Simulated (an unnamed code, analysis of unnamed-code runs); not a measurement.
# Al2ZnS4 (Fd-3m):Al_Zn, thermodynamic levels from a 56-atom cell

Wanted: the transition levels of a antisite in Al2ZnS4 (Fd-3m), from a cell of 56 host atoms with 1 Zn taken out and 1 Al put in.

Main program and level: unnamed code; place-levels on PBEsol runs: charge-transition levels and formation energies with image-charge correction and potential alignment at the atomic sites; PAW set soft_1.

## 1. The structure

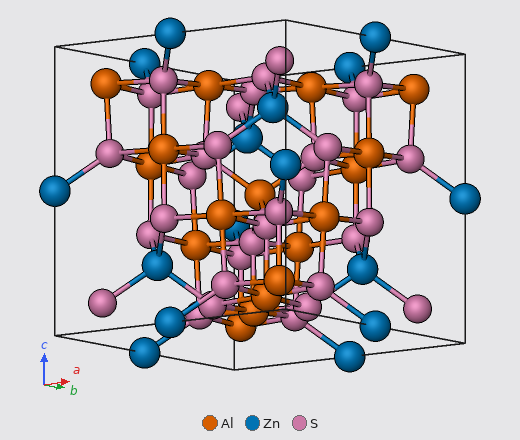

The starting structure, seen from a free direction (aluminium orange, zinc blue, sulfur pink). Some periodic images of atoms are drawn too.

The cell holds 56 atoms: 17 Al, 7 Zn and 32 S. Cell: a = 9.974 Å, b = 9.974 Å, c = 9.974 Å, α = 90.0°, β = 90.0°, γ = 90.0°. It derives from Al2ZnS4 (space group Fd-3m). Nearest the centre at fractional (0.750, 0.750, 0.250): Al20 at 0.00 Å, S56 at 2.32 Å, S52 at 2.32 Å, S28 at 2.32 Å, S36 at 2.32 Å, Al15 at 4.13 Å, Al2 at 4.13 Å, Al3 at 4.13 Å.

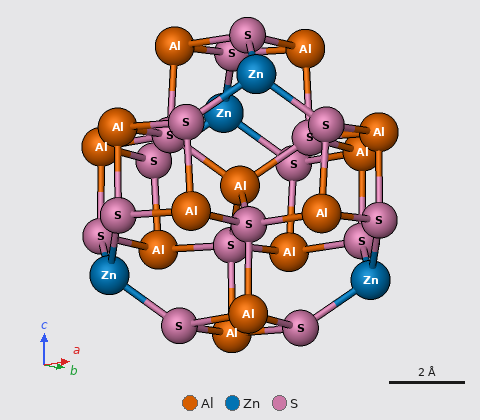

The atoms within 5 Å of the centre.

The host's dielectric constants go in as inputs: 6.54 for the electrons alone, 11.03 with the ions, from a response run on this crystal (DFPT, PBEsol) at that run's own cell.

The cell's shortest repeat is 10.0 Å.

## 2. Charge states

A transition level is the Fermi level at which two charge states cost the same, so each charge needs its own total energy, at its own relaxed structure.

Random displacements of about 0.05 Å break the site symmetry at the start, so that the relaxation can reach a distorted minimum if there is one. Forces are taken at the zone centre alone. The cell holds 1 electron fewer than the neutral one, with a uniform background that keeps it neutral on the whole.

The sampling was tested on the host first: at the k-points planned (1x1x1 Gamma-centred) its energy lies 0.037 eV an atom from the dense-mesh value, so the final energies take a denser sampling.

One state's input; the others differ in charge, spin, start and seed, and in occupations where the table says so.

qp1.relax_smeared/input.yaml

```yaml
crystal:
  lattice:
    - [9.97351626, 0.0, 0.0]
    - [0.0, 9.97351626, 0.0]
    - [0.0, 0.0, 9.97351626]
  atoms:
    - { symbol: Al, position: [0.375, 0.375, 0.625] }
    - { symbol: Al, position: [0.375, 0.875, 0.125] }
    - { symbol: Al, position: [0.875, 0.375, 0.125] }
    - { symbol: Al, position: [0.875, 0.875, 0.625] }
[... 1 atom line left out ...]
    - { symbol: Al, position: [0.375, 0.625, 0.375] }
    - { symbol: Al, position: [0.875, 0.125, 0.375] }
    - { symbol: Al, position: [0.875, 0.625, 0.875] }
[... 1 atom line left out ...]
    - { symbol: Al, position: [0.125, 0.625, 0.125] }
    - { symbol: Al, position: [0.625, 0.125, 0.125] }
    - { symbol: Al, position: [0.625, 0.625, 0.625] }
[... 1 atom line left out ...]
    - { symbol: Al, position: [0.125, 0.875, 0.375] }
    - { symbol: Al, position: [0.625, 0.375, 0.375] }
    - { symbol: Al, position: [0.625, 0.875, 0.875] }
[... 3 atom lines left out ...]
    - { symbol: Al, position: [0.75, 0.75, 0.25] }
[... 7 atom lines left out ...]
    - { symbol: S, position: [0.88407402, 0.61592598, 0.11592598] }
[... 7 atom lines left out ...]
    - { symbol: S, position: [0.88407402, 0.88407402, 0.38407402] }
[... 6 atom lines left out ...]
    - { symbol: S, position: [0.63407402, 0.36592598, 0.13407402] }
[... 2 atom lines left out ...]
    - { symbol: S, position: [0.13407402, 0.63407402, 0.36592598] }
[... 1 atom line left out ...]
    - { symbol: S, position: [0.63407402, 0.63407402, 0.86592598] }
[... 3 atom lines left out ...]
    - { symbol: S, position: [0.61592598, 0.88407402, 0.11592598] }
[... 3 atom lines left out ...]
    - { symbol: S, position: [0.61592598, 0.61592598, 0.38407402] }
  host:
    repeats: [1, 1, 1]
    atoms:
      - { symbol: Al, position: [0.375, 0.375, 0.625] }
      - { symbol: Al, position: [0.375, 0.875, 0.125] }
      # ... 54 more atoms of the perfect host
total_charge: 1
basis:
  ecutwfc: 420
  xc_grid: 2
hamiltonian:
  xc: pbesol
  pseudopotentials: { kind: paw, paw: { folder: soft_1 }, xc_functional: pbe }
kpoints:
  mp_grid: { grid: [1, 1, 1] }
scf:
  occupations: { method: fermi_dirac, width: 0.01 }
  max_iter: 80
output:
  forces: true
  charged_corrections:
    epsilon: 6.54
    static_epsilon: 11.03
    defect_position: [0.75, 0.75, 0.25]
relax:
  f_tol: 0.01
  max_steps: 80
  random_displacement: { amplitude: 0.05, seed: 1268 }
checkpoint:
  write: "../qp1.relax_smeared.run"
  compress: false
  write_wavefunctions: true
  write_every: 100000
```

Run with:

```sh
dft run input.yaml --threads 4 --pin off --max-ram 7536MiB --backend cpu --events-out ev --progress --plain --runs-dir out
```

Defect states can disperse in a cell of this size, so the energy is taken again at a 2×2×2 shifted mesh, on the relaxed structure.

The run of this state that the levels use, under PBEsol:

qp1.point/input.yaml

```yaml
crystal:
  checkpoint: "../qp1.relax_smeared.run"
  host: checkpoint
total_charge: 1
basis:
  ecutwfc: 420
  xc_grid: 2
hamiltonian:
  xc: pbesol
  pseudopotentials: { kind: paw, paw: { folder: soft_1 }, xc_functional: pbe }
kpoints:
  mp_grid: { grid: [2, 2, 2], shift: [0.5, 0.5, 0.5] }
scf:
  occupations: { method: fermi_dirac, width: 0.01 }
  max_iter: 80
output:
  forces: true
  eigenvalues: true
  charged_corrections:
    epsilon: 6.54
    static_epsilon: 11.03
    defect_position: [0.75, 0.75, 0.25]
  eigenstates: { localisation: true }
  populations: true
  band_densities: [{ bands: [v1, v1] }, { bands: [c1, c1] }]
  write_density: true
  write_potential: true
  volumetric_format: npy
checkpoint:
  read: "../qp1.relax_smeared.run"
  write: "../qp1.point.run"
  compress: false
  write_wavefunctions: false
  write_every: 100000
```

Relaxations under PBEsol at the zone centre alone; times on 4 threads of Arm Neoverse V2, shared host:

```tsv
charge	moment (μB)	occupations	outcome	steps	largest displacement against the far atoms (Å)	time
0	1	fermi-dirac	converged	10	0.07	88 s
+1	0	fermi-dirac	converged	5	0.04	21 s
```

Single points under PBEsol at a 2×2×2 shifted mesh; times on 4 threads of Arm Neoverse V2, shared host:

```tsv
charge	moment (μB)	occupations	outcome	time
0	1	fermi-dirac	converged	2.4 min
+1	0	fermi-dirac	converged	79 s
```

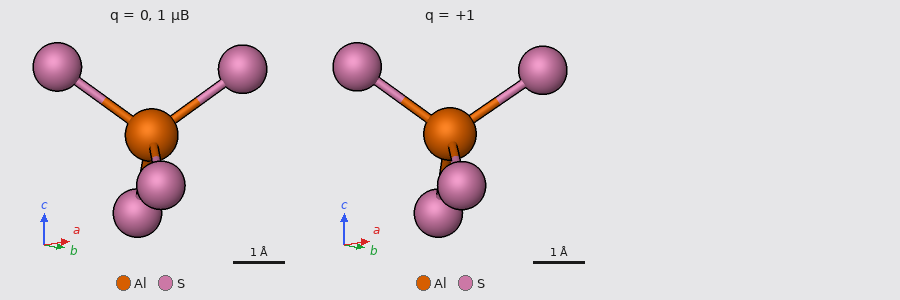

The structures near the centre after relaxation with PBEsol, by charge.

Distances (Å) from Al20 to the nearest atoms after relaxation with PBEsol:

```tsv
charge	moment (μB)	1.	2.	3.	4.	5.	6.
0	1	S 2.26	S 2.26	S 2.26	S 2.30	S 4.10	S 4.10
+1	0	S 2.27	S 2.27	S 2.27	S 2.27	S 4.16	S 4.16
```

## 3. Placing the levels, PBEsol

A charged cell interacts with its images and the background, and its potential has another zero than the host's. place-levels removes the first by a point-charge model, screened by the static dielectric constant since the ions have relaxed around the charge, and the second by comparing potentials at atoms far from the defect.

The host is a run of the defect-free crystal in the same cutoffs, grids and k-points, so that basis and sampling errors cancel in part in the differences. Its band edges come from a run of the primitive cell that searches the zone for them. Chemical potentials are energies per atom of Zn (hcp) and Al (fcc), run with the same functional and cutoff.

levels.point.yaml

```yaml
host:
  run: host.point.run
  levels_from: { run: edges.point.run }
states: [q0_M1.point.run, qp1.point.run]
geometry_from:
  q0_M1.point.run: q0_M1.relax_smeared.run
  qp1.point.run: qp1.relax_smeared.run
  host.point.run: host.relax.run
chemical_potentials:
  Zn:
    energy: -3280.905506
    dataset: "<sha256 of the dataset>"
  Al:
    energy: -524.554572
    dataset: <sha256 of the dataset>
epsilon: 6.54
static_epsilon: 11.03
vertical:
  - { from: qp1.point.run, to: qp1.point_neutral.run }
```

Run with:

```sh
dft place-levels levels.point.yaml -- --threads 4 --pin off --max-ram 7536MiB
```

Numbers of over 12 decimals in the logs are rounded to 6 here.

The log of the run:

```text
[... repeated set-up lines and file paths are left out, and long positions are rounded to six places ...]
(+1/0) 2.435 eV above the valence edge (+2.478 eV without the band-filling correction), in the conduction band
formation energy of charge +1: -1.629 eV with the Fermi level at the valence edge
formation energy of charge 0: +0.806 eV with the Fermi level at the valence edge
vertical +1 to 0: no energy, since no alignment is typed
  the change from vertical[0].from (qp1.point.run) to vertical[0].to (qp1.point_neutral.run): by its potential at epsilon 6.54 it stands at 0.750 0.750 0.250, with an rms radius of about 6.5 Å (3.8 3.8 3.8 Å across the planes of the cell's vectors); [...]
  edges by pbesol of host.levels_from (edges.point.run), its mesh sampled to repeats of 35.26 Å (the valence edge +0.101 eV and the conduction edge -0.305 eV from those of the host's own run), gap 2.373 eV; the host is sampled to repeats of 28.21 Å
  the defect's cells are sampled to repeats of 28.21 Å, like sampling
  charge +1: -60268.0287 eV with its correction of +0.116 eV, at epsilon 11.03, aligned at sites: -0.0699 eV, mean over 23 atomic sites at or beyond 4.99 Å from the defect at [0.7500, 0.7500, 0.2500], with +0.000000 for the charge's moments and without [...]
  charge 0: +0.000 eV for its dipole among its images, +0.031 omitted
  of states[1] (qp1.point.run): how wide its charge is, is not read beside other atoms or cores, and a band state would take no correction. [...]
  of states[0] (q0_M1.point.run): a band-filling correction moves a carrier to the host's band edge, which changes its energy by -0.044 eV; [...]
  of vertical[0].from (qp1.point.run): it parts from the run at its places by a charge that spreads by about 3.8 Å along one vector (1.7 Å or more is wide), by its potential at epsilon 6.54, taken for that of held ions (one typed too small widens it), where [...]
```

Elapsed: 0.19 s, on 4 threads of Arm Neoverse V2, shared host.

Levels between the charges placed, in eV above the valence top:

```tsv
	gap (eV)	(+1/0)
PBEsol	2.37	2.43
```

Corrections by state:

```tsv
charge	moment (μB)	image terms and alignment (eV)	band filling (eV)	ε used	over the lowest of its charge, as the program ranks them, band filling apart (eV)
+1	0.0	0.116	-	11.03	0.000
0	1.0	0.000	-0.044	-	0.000
```

The charged structures listed were also run neutral, and place-levels reads from each pair, by the potential or the spins, how wide the charge is by which they differ; that can be the carrier of either run.

```tsv
charge	rms radius (Å)	spread where it is widest against the cell (Å)	wide from (Å)	reading
+1	6.5	3.76	1.73	wide
```

The neutral runs of these pairs need not share the spin of the lowest neutral state, and very wide values only mean spread over the cell.

From the program's caveats on the states, each cut to its opening words:

- charge +1: how wide its charge is, is not read beside other atoms or cores, and a band state would take no correction
- charge 0 (1 μB): a band-filling correction moves a carrier to the host's band edge, which changes its energy by -0.044 eV
- charge 0 (1 μB): its sublattices stand up to 0.0471 Å off the host's, which by the two runs' forces adds about +0.03 eV to its energy against the host's, and moves the band [...]
- charge 0 (1 μB): its displacements don't fall off away from the defect: farther atoms stand 0.015 Å off the host's places
- charge 0 (1 μB): its moments are held at its close (magnetization.spin_locking), by a field of 0.025 eV a Bohr magneton, and its energy and levels are of the state that this [...]

Chemical potentials of the elements' reference phases, run alike. Formation energy by charge state (elemental references; gap 2.37 eV):

```tsv
charge	at valence top (eV)	at conduction bottom (eV)	correction included (eV)
+1	-1.63	0.74	0.12
0	0.81	0.81	-0.04
```

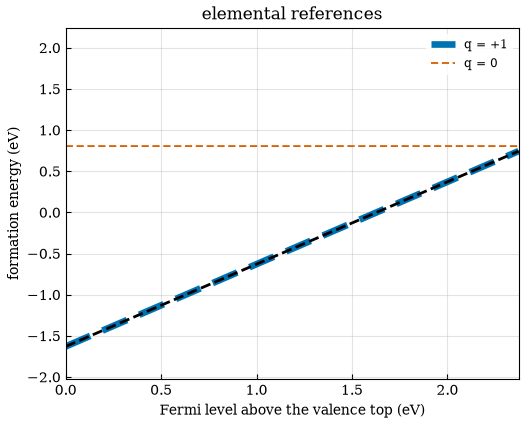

Formation energy against Fermi level; the thick line follows the lowest charge state.

## 4. The same at the relaxations' own k-points

The relaxations' own energies give the levels at their sampling, for comparison.

levels.relax_mesh.yaml

```yaml
host:
  run: host.relax.run
  levels_from: { run: edges.relax.run }
states: [q0_M1.relax_smeared.run, qp1.relax_smeared.run]
chemical_potentials:
  Zn:
    energy: -3280.905506
    dataset: "<sha256 of the dataset>"
  Al:
    energy: -524.554572
    dataset: <sha256 of the dataset>
```

Run with:

```sh
dft place-levels levels.relax_mesh.yaml -- --threads 4 --pin off --max-ram 7536MiB
```

The log of the run:

```text
(+1/0) 2.077 eV above the valence edge, 0.296 eV under the conduction edge
formation energy of charge +1: -1.631 eV with the Fermi level at the valence edge
formation energy of charge 0: +0.446 eV with the Fermi level at the valence edge
  edges by pbesol of host.levels_from (edges.relax.run), its mesh sampled to repeats of 35.26 Å (the valence edge -0.002 eV and the conduction edge -0.007 eV from those of the host's own run), gap 2.373 eV; the host is sampled to repeats of 9.97 Å
[... the lines on each state left out ...]
```

It took 0.08 s on 4 threads.

Levels between neighbouring charges, in eV above the valence top:

```tsv
	gap (eV)	(+1/0)
the zone centre alone	2.37	2.08
a 2×2×2 shifted mesh	2.37	2.43
```

Going from the zone centre alone to a 2×2×2 shifted mesh moves formation energies against the elements by up to 0.36 eV; band-filling terms, which differ between samplings, are in these energies.

## 5. Results

```json
{
  "gap of the host": "2.37 eV (PBEsol)",
  "level (plus 1/0)": "2.43 eV above the valence top, past the conduction bottom (2.48 eV above the valence top without the band-filling term)",
  "lowest of the charges placed, just above the valence top (0.02 eV)": "+1",
  "lowest of the charges placed, just below the conduction bottom (0.02 eV)": "+1",
  "lowest formation energy at mid-gap of the charges run, elemental references": "-0.44 eV"
}
```

Of the charges placed (0 and +1), +1 is the lowest from 0.02 eV above the valence top to 0.02 eV below the conduction bottom, a gap of 2.37 eV. Charges above +1 and below 0 were not placed, so these runs say nothing of levels that involve them. States placed: +1 at 0 μB; 0 at 1 μB. Other spin states or structures, where not listed, weren't placed. The program finds carriers beyond a band edge of the host and adds a band-filling term at charge 0 (-0.04 eV); steps to such a charge show no bound level, and a defect level inside a band would be read the same way. Going from the zone centre alone to a 2×2×2 shifted mesh moves formation energies against the elements by up to 0.36 eV; band-filling terms, which differ between samplings, are in these energies. Limits: PBEsol makes the gap too small and tends to spread out bound carriers; force components of up to 0.22 eV/Å remain in a run at the final settings.

[Logs are printed without paths, hosts, clocks, repeated set-up lines and the standing remarks that a program may print on its own settings, such as how far it seeks lower states.]

[Hosts, paths, dates, database ids (printed as entryN), source tags and the programs' standing remarks are cut or masked in the printed files.]

[Where a table of states has a column of steps, it counts the stored structures, which are thinned; the runs took as many ionic steps or more.]

[A defect's name tells the site on which it was built; relaxed atoms can leave that site.]

[For some hosts the program warned that the k-mesh of the response run may be too coarse for force constants and the static dielectric constant; such warnings are not shown here.]
